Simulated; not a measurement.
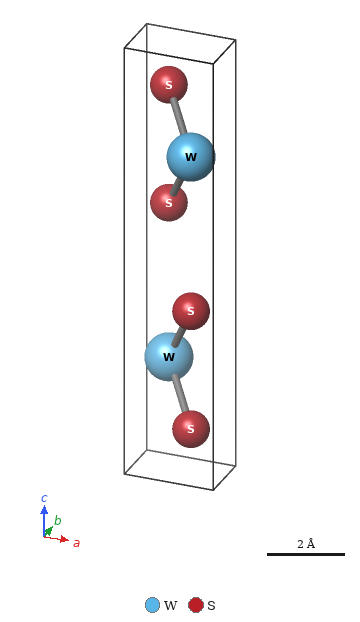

Fig. 1: The structure as given in the input (ball-and-stick view of the cell of the calculation, seen slightly off an axis).

**Run report: WS₂, single-point calculation**

The run: single-point calculation of WS₂ (P6₃/mmc, 6 atoms in the cell). Method and program: DFT, PBEsol, all-electron LAPW, scalar-relativistic; levels at fixed fractional wave vectors of a strained or displaced cell, no spin polarisation.

The structure derives from an entry of the Crystallography Open Database. It belongs to a series of runs on one base structure; here: under 10 GPa.

The input
```yaml
crystal:
  lattice:
    - [3.07588551938, 0.0, 0.0]
    - [-1.53794275969, 2.66379499892, 0.0]
    - [0.0, 0.0, 11.3991109994]
  atoms:
    - { symbol: W, position: [0.333333333333, 0.666666666667, 0.25] }
    - { symbol: W, position: [0.666666666667, 0.333333333333, 0.75] }
    - { symbol: S, position: [0.333333333333, 0.666666666667, 0.611673116897] }
    - { symbol: S, position: [0.666666666667, 0.333333333333, 0.111673116897] }
    - { symbol: S, position: [0.333333333333, 0.666666666667, 0.888326883103] }
    - { symbol: S, position: [0.666666666667, 0.333333333333, 0.388326883103] }
kpoints:
  mp_grid: { grid: [8, 8, 2] }
scf:
  occupations: { method: fixed }
  convergence: { dr2_threshold: 1.0e-10 }
hamiltonian:
  xc: pbesol
  pseudopotentials: { kind: all_electron, lapw: { basis_error: 0.0005 } }
output:
  forces: true
  stress: true
  eigenstates:
    kpoints:
      - [0.0, 0.0, 0.0]
      - [-0.347433062, 0.173716519, 2.0e-09]
      - [-0.173716543, -0.173716519, 2.0e-09]
      - [-0.173716543, 0.347433062, 2.0e-09]
      - [-0.666666667, 0.333333333, 0.0]
      - [0.0, 0.0, -0.5]
      - [-0.5, 0.0, 0.0]
      - [-0.5, 0.5, 0.0]
      - [0.0, -0.5, 0.0]
      - [-0.5, 0.0, -0.5]
      - [-0.5, 0.5, -0.5]
      - [0.0, -0.5, -0.5]
  eigenvalues: true
```

Machine: 1 thread of Intel Xeon (Sapphire Rapids), 64 GiB of memory available, shared host.

Launch command:
```bash
dft run input.yaml --threads 1 --pin off --max-ram 3072MiB --backend cpu --events-out ev --progress --plain --runs-dir out
```

Log
```
LAPW: plane waves up to 9.177 Å⁻¹, error target 5.0e-4 eV per atom; small_component_spin mean_spin; S in spheres of 1.024 Å, 14 of its electrons in bands, Dirac shells []; W in spheres of 1.351 Å, 44 of its electrons in bands, Dirac shells [] (how accurate: hamiltonian.pseudopotentials.lapw.basis_error, Limitations)
Engine: dft, x86_64-unknown-linux-gnu
Pseudopotentials: kind: all_electron
Pseudopotential: W, LAPW, valence charge 44, lapw/all_electron/scalar/gaussian/W, Koelling and Harmon's equation, gaussian nucleus
Pseudopotential: S, LAPW, valence charge 14, lapw/all_electron/scalar/gaussian/S, Koelling and Harmon's equation, gaussian nucleus
Functional definition: PBEsol
  exchange = pbesol_x
  correlation = pbesol_c
davidson cushion auto → on  (no smearing: the cushion is to keep the highest requested band from converging to the state above it; pin scf.eigensolver.cushion to override)
Crystal: 6 atoms, lattice volume = 93.399 Å³
Basis set: ecut = 320.8513905930868 eV, 1251 PW (Γ), exchange–correlation at level 2
Bands: 87, of which v1, the nominal top of the filled ones, is band 72 counted from 1 (71 counted from 0)
Symmetry: 24 space group operations
Space group: P63/mmc (ITA 194), of the structure as read, at distance tolerance 4.5e-5 Å
k-points: 20 of 128
Non-local potential: W, projectors of the file, none
Non-local potential: S, projectors of the file, none
Initial density: superposition of atomic densities (chi_scale 0.1, normalization cell, long waves kept (reshape's long-wave potential 0.05 eV rms))
Initial wavefunctions: plane waves of lowest kinetic energy (no species holds an atomic orbital)
Functional: x = pbesol(κ = 0.804, μ = 0.12345679012345678), c = pbesol(β = 0.046)
iter 1 solved again at ethr=1.30e-3 eV; its pass at ethr=1.00e-1 eV (dr2=1.87e0 eV) is discarded
SCF iter   1: F=—  HF=-921535.972512 eV  |F-HF|=—  |Δ(HF+E_count)|=         —  Δρ=3.90e-2  dr2=1.87e0  ethr=1.30e-3  ⟨swp⟩=2.0  Hψ=11112  notcnv=0
preconditioner: auto → Resta (q_TF=auto, 2.932 Å⁻¹)  ε∞=3.1  [insulator: Δε(μ)=0.556 eV  Ē_g=21.093 eV  n_scr=52 (ndim 8)  ℏωp=30.7 eV  f_vac=0.032  ε∞_Penn≈3.1]
SCF iter   2: F=—  HF=-921535.329193 eV  |F-HF|=—  |Δ(HF+E_count)|=   6.43e-1  Δρ=1.87e-2  dr2=7.55e-1  ethr=1.30e-3  ⟨swp⟩=3.0  Hψ=5227  notcnv=0
SCF iter   3: F=—  HF=-921535.206338 eV  |F-HF|=—  |Δ(HF+E_count)|=   1.23e-1  Δρ=1.23e-2  dr2=1.71e-1  ethr=5.24e-4  ⟨swp⟩=3.0  Hψ=5262  notcnv=0  defer=1
iter 4 solved again at ethr=1.07e-5 eV; its pass at ethr=1.19e-4 eV (dr2=1.54e-2 eV) is discarded
SCF iter   4: F=—  HF=-921535.149681 eV  |F-HF|=—  |Δ(HF+E_count)|=   5.67e-2  Δρ=3.91e-3  dr2=1.54e-2  ethr=1.07e-5  ⟨swp⟩=2.0  Hψ=9040  notcnv=0
SCF iter   5: F=—  HF=-921535.149503 eV  |F-HF|=—  |Δ(HF+E_count)|=         —  Δρ=7.34e-4  dr2=6.23e-4  ethr=1.07e-5  ⟨swp⟩=2.1  Hψ=5203  notcnv=0
the basis was enlarged: its passes take 1.5 MiB over the memory plan, 1 of 1 planned eigensolver slots
SCF iter   6: F=—  HF=-921535.149474 eV  |F-HF|=—  |Δ(HF+E_count)|=   2.86e-5  Δρ=3.06e-4  dr2=1.10e-4  ethr=4.33e-7  ⟨swp⟩=3.0  Hψ=5341  notcnv=0
SCF iter   7: F=—  HF=-921535.149422 eV  |F-HF|=—  |Δ(HF+E_count)|=   5.17e-5  Δρ=1.09e-4  dr2=1.35e-5  ethr=7.65e-8  ⟨swp⟩=3.0  Hψ=5454  notcnv=0
SCF iter   8: F=—  HF=-921535.149433 eV  |F-HF|=—  |Δ(HF+E_count)|=   1.02e-5  Δρ=2.96e-5  dr2=8.39e-7  ethr=9.41e-9  ⟨swp⟩=3.0  Hψ=5623  notcnv=0
SCF iter   9: F=—  HF=-921535.149434 eV  |F-HF|=—  |Δ(HF+E_count)|=   8.37e-7  Δρ=8.68e-6  dr2=1.35e-7  ethr=5.82e-10  ⟨swp⟩=3.1  Hψ=5725  notcnv=0
SCF iter  10: F=—  HF=-921535.149434 eV  |F-HF|=—  |Δ(HF+E_count)|=   2.71e-8  Δρ=2.50e-6  dr2=1.53e-8  ethr=9.36e-11  ⟨swp⟩=3.0  Hψ=5571  notcnv=0
SCF iter  11: F=—  HF=-921535.149434 eV  |F-HF|=—  |Δ(HF+E_count)|=   3.96e-9  Δρ=7.56e-7  dr2=1.18e-9  ethr=2.35e-11 (applied; sched 1.06e-11)  ⟨swp⟩=2.8  Hψ=5245  notcnv=0
SCF iter  12: F=-921535.149434 eV  HF=-921535.149434 eV  |F-HF|=1.16e-10  |Δ(HF+E_count)|=  4.66e-10  Δρ=1.32e-7  dr2=3.36e-11  ethr=2.32e-11 (applied; sched 1.00e-12)  ⟨swp⟩=2.0  Hψ=5200  notcnv=0
SCF 1 converged in 12 iterations: F = -921535.149434 eV  dr2 = 3.36e-11
```

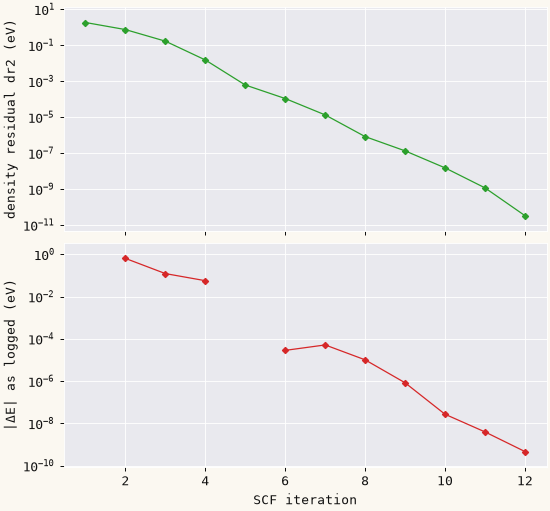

Fig. 2: Convergence of the self-consistent field: density residual dr2 and size of the energy change against the SCF iteration. The residual falls at every step.

```
NSCF: frozen V_eff on 12 k-points
SCF converged after 12 iterations
Free energy (F): -921535.149434 eV
Harris-Foulkes:  -921535.149434 eV  (|F-HF|=1.16e-10)
Internal energy: -921535.149434 eV  (E = F + TS)
E sigma→0 (E₀):  -921535.149434 eV
Fermi energy:    17.185124 eV
--- Per-component energies (eV) ---
  E_band       = -14298.410615
  E_kinetic    = 1026976.053491
  E_xc         = -20136.171975
  E_electrostatic = -1928375.030949  (all electrons and nuclei)
  E_smearing   = -0.000000  (= −TS)
  E_closure    = 0.000000  (closes the sum)
  E_atoms      = -921488.078278  (free atoms, spherical and without spin; not in F)
  Σ components = -921535.149434   (vs F -921535.149434, Δ=0.00e0)
  Basis errors (estimates in eV, not in F): energy 2.4e-4 per atom: plane waves 2.2e-4 (1.2e-4 summed), levels above the bands 0.0e0, relativity 1.1e-8, radial functions 2.2e-5, core shells 4.0e-8; eigenvalues (radial functions only) 7.3e-7; not estimated: angular momenta, meshes, grids; target (lapw.basis_error) 5.0e-4; muffin-tin radii S 1.024 Å, W 1.351 Å
--- Forces (eV/Å), atoms counted from 1 ---
  atom   1  W      0.00000000     0.00000000     0.00000000
  atom   2  W      0.00000000    -0.00000000    -0.00000000
  atom   3  S      0.00000000     0.00000000     0.00169453
  atom   4  S     -0.00000000    -0.00000000     0.00169453
  atom   5  S      0.00000000     0.00000000    -0.00169453
  atom   6  S     -0.00000000    -0.00000000    -0.00169453
  max |Σ_I F_I| component: 4.63e-18 eV/Å
--- Stress (GPa, compression-positive) ---
       10.036265      -0.000000      -0.000000
        0.000000      10.036265       0.000000
       -0.000000       0.000000       9.996958
  P = ⅓ Tr σ = 10.0232 GPa (100.232 kbar)
--- Band table (eV; the first three rows and the last of 20) ---
  k-point 0: bands = ["-401.0607", "-401.0607", "-401.0598", "-401.0598", "-401.0598", "-401.0598", "-216.3544", "-216.3544", "-216.3544", "-216.3544", "-216.3452", "-216.3452", "-216.3452", "-216.3452", "-216.3351", "-216.3351", "-188.7774", "-188.7774", "-188.7774", "-188.7774", "-133.8417", "-133.8417", "-133.8417", "-133.8417", "-133.8417", "-133.8417", "-133.8417", "-133.8417", "-133.8092", "-133.8092", "-133.8092", "-133.8091", "-57.4841", "-57.4841", "-21.8691", "-21.8689", "-21.5899", "-21.5899", "-21.5899", "-21.5899", "-11.7290", "-11.7290", "-11.7290", "-11.7290", "-11.7233", "-11.7233", "-11.7064", "-11.7064", "-11.7064", "-11.7064", "-11.7058", "-11.7058", "-11.6975", "-11.6975", "0.6644", "1.2858", "2.1136", "3.2353", "8.3901", "10.3682", "12.2966", "13.4144", "13.4144", "13.4528", "13.4528", "14.7019", "14.7019", "14.8607", "14.8607", "15.2837", "16.1291", "17.1851", "19.2206", "19.2206", "19.3519", "19.3519", "19.3723", "19.3723", "19.7380", "19.7380", "22.0918", "22.1987", "24.4330", "25.5998", "26.3617", "26.3617", "26.6994"]
  k-point 1: bands = ["-401.0607", "-401.0607", "-401.0598", "-401.0598", "-401.0598", "-401.0598", "-216.3544", "-216.3544", "-216.3544", "-216.3544", "-216.3452", "-216.3452", "-216.3452", "-216.3452", "-216.3351", "-216.3351", "-188.7774", "-188.7774", "-188.7774", "-188.7774", "-133.8417", "-133.8417", "-133.8417", "-133.8417", "-133.8417", "-133.8417", "-133.8417", "-133.8417", "-133.8092", "-133.8092", "-133.8091", "-133.8091", "-57.4841", "-57.4841", "-21.8690", "-21.8690", "-21.5899", "-21.5899", "-21.5899", "-21.5899", "-11.7290", "-11.7290", "-11.7290", "-11.7290", "-11.7233", "-11.7233", "-11.7064", "-11.7064", "-11.7064", "-11.7064", "-11.7058", "-11.7058", "-11.6975", "-11.6975", "0.8909", "0.8909", "2.7366", "2.7366", "9.1903", "9.1903", "13.4327", "13.4327", "13.4327", "13.4327", "13.7562", "13.7562", "14.7807", "14.7807", "14.7807", "14.7807", "16.9033", "16.9033", "19.2866", "19.2866", "19.2866", "19.2866", "19.5506", "19.5506", "19.5506", "19.5506", "22.1368", "22.1368", "24.9578", "24.9578", "26.7833", "26.7833", "26.7833"]
  k-point 2: bands = ["-401.0607", "-401.0607", "-401.0598", "-401.0598", "-401.0598", "-401.0598", "-216.3544", "-216.3544", "-216.3544", "-216.3544", "-216.3452", "-216.3452", "-216.3452", "-216.3452", "-216.3351", "-216.3351", "-188.7774", "-188.7774", "-188.7774", "-188.7774", "-133.8417", "-133.8417", "-133.8417", "-133.8417", "-133.8417", "-133.8417", "-133.8417", "-133.8417", "-133.8092", "-133.8092", "-133.8092", "-133.8091", "-57.4800", "-57.4800", "-21.8556", "-21.8553", "-21.6628", "-21.6628", "-21.6066", "-21.6066", "-11.7292", "-11.7292", "-11.7279", "-11.7279", "-11.7211", "-11.7210", "-11.7078", "-11.7078", "-11.7068", "-11.7068", "-11.7048", "-11.7048", "-11.7001", "-11.7001", "0.9566", "1.5796", "2.2622", "3.3150", "8.7350", "10.7074", "11.9653", "12.6980", "12.7969", "13.6803", "13.7567", "13.8667", "14.2576", "14.4412", "14.7449", "15.3676", "16.0031", "16.3966", "18.9357", "18.9396", "19.1984", "19.3363", "19.4524", "19.5443", "19.7364", "19.9501", "23.2644", "23.3869", "25.1700", "25.2485", "26.3312", "26.4191", "27.0144"]
  k-point 19: bands = ["-401.0607", "-401.0607", "-401.0598", "-401.0598", "-401.0598", "-401.0598", "-216.3544", "-216.3544", "-216.3544", "-216.3544", "-216.3452", "-216.3452", "-216.3452", "-216.3452", "-216.3351", "-216.3351", "-188.7774", "-188.7774", "-188.7774", "-188.7774", "-133.8418", "-133.8418", "-133.8417", "-133.8417", "-133.8417", "-133.8417", "-133.8417", "-133.8417", "-133.8092", "-133.8092", "-133.8091", "-133.8091", "-57.4534", "-57.4534", "-21.9882", "-21.9882", "-21.8517", "-21.8517", "-21.7663", "-21.7663", "-11.7281", "-11.7281", "-11.7236", "-11.7236", "-11.7178", "-11.7178", "-11.7139", "-11.7139", "-11.7110", "-11.7110", "-11.7063", "-11.7063", "-11.6982", "-11.6982", "3.7499", "3.7499", "3.8883", "3.8883", "9.9609", "9.9609", "10.1504", "10.1504", "11.3767", "11.3767", "12.0057", "12.0057", "13.2312", "13.2312", "13.7042", "13.7042", "15.9867", "15.9867", "18.7377", "18.7377", "19.3463", "19.3463", "20.3709", "20.3709", "21.8855", "21.8855", "23.4515", "23.4515", "24.3625", "24.3625", "26.1604", "26.1604", "26.9223"]
```

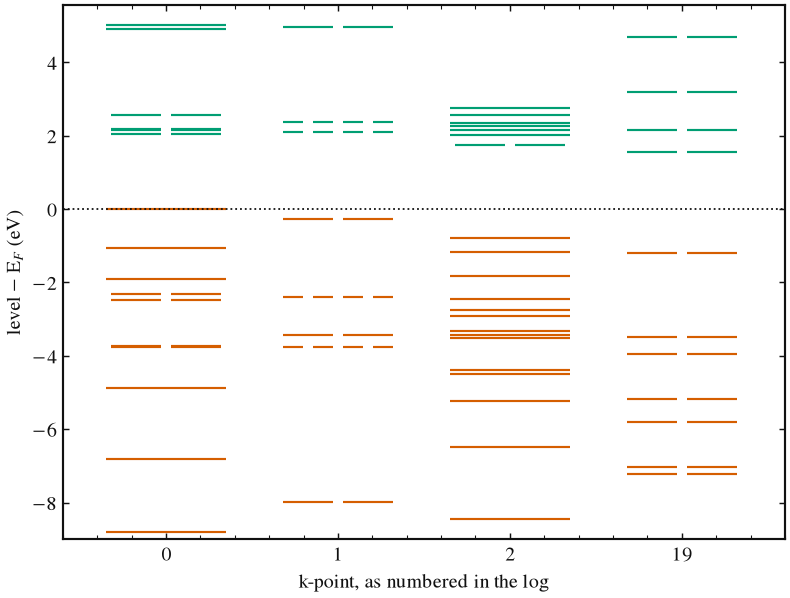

Fig. 3: Kohn–Sham levels near the Fermi level (dotted) at the few k-points that the log prints; levels within 0.02 eV of each other stand side by side. Among these points the highest filled and lowest empty levels are 1.55 eV apart; the gap on the full mesh, 0.60 eV, has an edge at a point that isn't printed.

Summary

| quantity | value |
| --- | --- |
| outcome | converged |
| space group (tolerance 0.01 Å) | P6₃/mmc (194) |
| electrons in bands (core shells apart) | 144 |
| free energy | −921535.1494 eV |
| Fermi energy | 17.185 eV |
| gap on the k-point mesh | 0.60 eV |
| pressure | 10.02 GPa |
| largest force (length of the vector) | 0.002 eV/Å |
| wall time | 66 s |
| peak memory | 0.66 GiB |

Remarks

Spin–orbit coupling is left out, which matters for W. The cell is under a pressure of 10.0 GPa at this level, so it is not at its equilibrium volume.
